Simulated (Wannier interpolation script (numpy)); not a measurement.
# CrO₂: anomalous Hall effect against filling

CrO₂ in the tetragonal space group P4₂/mnm, with a = 4.421 Å and c = 2.917 Å. The ferromagnetic state has a spin moment of 3.95 μB a primitive cell. PBE with spin–orbit coupling in the unnamed code, Wannier interpolation from 3 × 3 × 4 to 75 × 75 × 100 k-points, with Fermi occupations at 300 K. Moments lie along the c axis. Positive values count along the magnetisation (the majority spins point the other way).

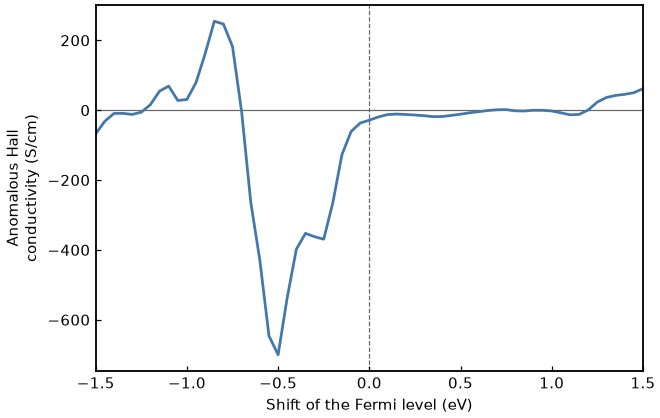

**What anomalous Hall conductivity does the plot give for the neutral crystal?** −29 S/cm.

**Where does the curve lie farthest from zero?** At −0.50 eV, where it reaches −700 S/cm.

**Would a small change of filling matter?** Yes: within ±0.1 eV the value runs from −61 to −13 S/cm.

Quantum ESPRESSO, with its own potentials, gives −26 S/cm for the same cell, so the digits say more than the method can. Small kinks in the curve can come from the finite mesh. Moving along the axis means filling or emptying the same bands, so it only hints at what an alloy would do. Impurity scattering (skew scattering, side jump) isn't included.

Unless a measurement is named, the values are calculated.

Run time: 2.2 min on 8 threads of Arm Neoverse V2, shared host (Wannier interpolation script, sums over meshes up to 75×75×100, PBE, spin-orbit, CrO2, 6 atoms, k-mesh 3×3×4, cutoff 900 eV). The earlier runs whose files it reads are not counted.
